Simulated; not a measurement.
# Al₂HO+ (quintet): inputs that go wrong

2 inputs are run for Al₂HO+ (quintet) as typed; the log has to tell whether the result can be used and what must change.

The runs use an electronic-structure code, Gaussian basis; the settings change from run to run.

24 further runs of the same task are left out: 9 that didn't finish, 15 set aside as unsound or not needed.

## (1) What is computed

The geometry is a PBE0/def2-TZVP stationary point (not a proven minimum) of the parent state, kept for this charge and spin.

4 atoms, charge 1, spin multiplicity 5.

Atoms are counted from 1 here; the program's logs count them from 0.

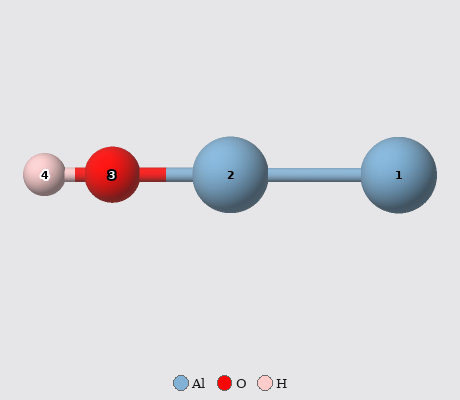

The geometry (aluminium light blue, oxygen red, hydrogen pink); atoms are numbered from 1 in the order of the file.

Coordinates:

```xyz
4

Al    0.00000    0.00000   -2.81850
Al    0.00000    0.00000   -0.47410
O     0.00000    0.00000    1.17340
H     0.00000    0.00000    2.11920
```

## (2) Try 1

File in.yaml:

```yaml
crystal:
  periodic: [false, false, false]
  atoms:
    - {symbol: Al, position_ang: [0.000000, 0.000000, -2.818500]}
    - {symbol: Al, position_ang: [0.000000, 0.000000, -0.474100]}
    - {symbol: O, position_ang: [0.000000, 0.000000, 1.173400]}
    - {symbol: H, position_ang: [0.000000, 0.000000, 2.119200]}
basis:
  gaussian: {orbitals: cc-pVDZ}
total_charge: 1
magnetization: {spin_polarized: false, initial_magnetization: 4}
correlation: {method: ccsd_t, frozen_orbitals: {Al: 0}}
scf: {lower_state_search: off}
output: {forces: true}
```

Started as:

```bash
$ dft run in.yaml --threads 1 --pin off --events-out ev --progress --plain --max-ram 2393MiB
```

Standard output:

```text
Functional definition: HF
  name "HF"
  cite "Fock, Z. Phys. 61, 126 (1930) doi:10.1007/BF01340294"
  parent pbe
  exchange = exact_x
  correlation = 0
these checks for a lower state are left out or cut short: starts, cluster_reference, orbital_swaps, neighbouring_geometries, increment
Error: "frozen_orbitals" has no count for O
```

It took 0.03 s on 1 thread of Arm Neoverse V2, shared host.

**Diagnosis.** The run was refused. The frozen-orbital counts are incomplete or too large. Cure: leave frozen_orbitals out, or give each element a count that its core has.

## (3) Try 2

File in.yaml:

```yaml
crystal:
  periodic: [false, false, false]
  atoms:
    - {symbol: Al, position_ang: [0.000000, 0.000000, -2.818500]}
    - {symbol: Al, position_ang: [0.000000, 0.000000, -0.474100]}
    - {symbol: O, position_ang: [0.000000, 0.000000, 1.173400]}
    - {symbol: H, position_ang: [0.000000, 0.000000, 2.119200]}
basis:
  gaussian: {orbitals: cc-pVDZ}
total_charge: 1
magnetization: {spin_polarized: false, initial_magnetization: 4}
hamiltonian: {pseudopotentials: {relativity: none}}
correlation: {method: ccsd_t, frozen_orbitals: {Al: 20}}
```

Same command.

Standard output:

```text
Functional definition: HF
  name "HF"
  cite "Fock, Z. Phys. 61, 126 (1930) doi:10.1007/BF01340294"
  parent pbe
  exchange = exact_x
  correlation = 0
Error: "frozen_orbitals" has no count for O
```

Wall time 0.03 s (1 thread of Arm Neoverse V2, shared host).

**Diagnosis.** The run was refused. The frozen-orbital counts are incomplete or too large. Fix: leave frozen_orbitals out, or give each element a count that its core has.

## (4) Summary

```tsv
try	level	ended	cause	time
1	CCSD(T) on ROHF/cc-pVDZ	refused	the frozen-orbital counts are incomplete or too large	0.03 s
2	CCSD(T) on ROHF/cc-pVDZ	refused	the frozen-orbital counts are incomplete or too large	0.03 s
```

2 refused.
